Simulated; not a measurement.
Below: the site moment of VPt3, space group Pm-3m.

Computed with an electronic-structure code: LDA; plane-wave spin-polarised DFT, collinear, default PAW files, self-consistent single point. Settings: cutoff 420 eV, 10×10×5 k-mesh, Fermi-Dirac occupations, smearing width 0.05 eV, search for lower states off, initial order antiferro q=(0,0,1/2) +-+--+-+, supercell matrix ([1, 0, 0], [0, 1, 0], [0, 0, 2]), start orbitals atoms, starting moments 1.5 -1.5 0.6 -0.6 -0.6 0.6 -0.6 0.6 μB. Functional: LDA. The state is antiferromagnetic and need not be the lowest. The cell is a database entry; whether it is the phase that this substance takes at low temperature was not checked, so the results belong to this structure alone. The program's own search for lower states was off in the run that this rests on.

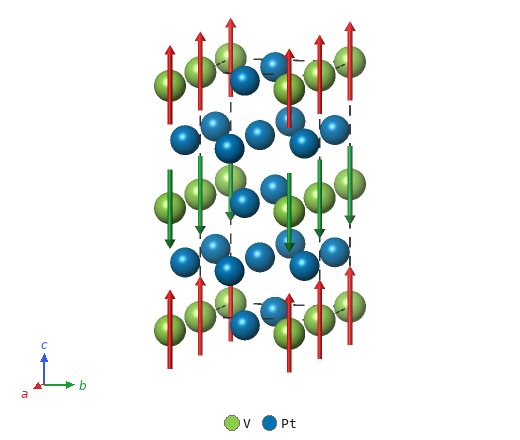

Site moment as arrows, the longest 0.940 μB. Up and down stand for the sign. Arrows give size and sign along the axis of quantisation, drawn up and down the page. The two directions have two colours. 2×1×1 cells are drawn. Some periodic images of atoms are drawn too.

What does this show?

Opposed moments of equal size cancel, so the cell has no net moment. Symmetry leaves 3 kinds of site among the 8 atoms, and equivalent atoms carry values of equal size. Of the site moment by atom, the largest in size is 0.940 μB, on V1.

Site moment by atom:

```csv
atom,site moment (μB)
V1,0.940
V2,-0.940
Pt3,0.000
Pt4,0.000
Pt5,0.000
Pt6,0.000
Pt7,0.001
Pt8,-0.001
```

The run (SCF, LDA, spin-polarised, VPt3, 8 atoms, k-mesh 10×10×5, cutoff 420 eV) took 49 s on 2 threads of Arm Neoverse V2, shared host.

[Logs and program files are shortened in this print: banners, set-up blocks, solver, clock and traceback lines can be left out without a mark of their own.]

[Logs are printed without paths, hosts, clocks, repeated set-up lines and the standing remarks that a program may print on its own settings, such as how far it seeks lower states.]

[Hosts, paths, dates, database ids (printed as entryN), source tags and the programs' standing remarks are cut or masked in the printed files.]

[Where a cell is said to come from a database of computed structures, the database is the Materials Project.]
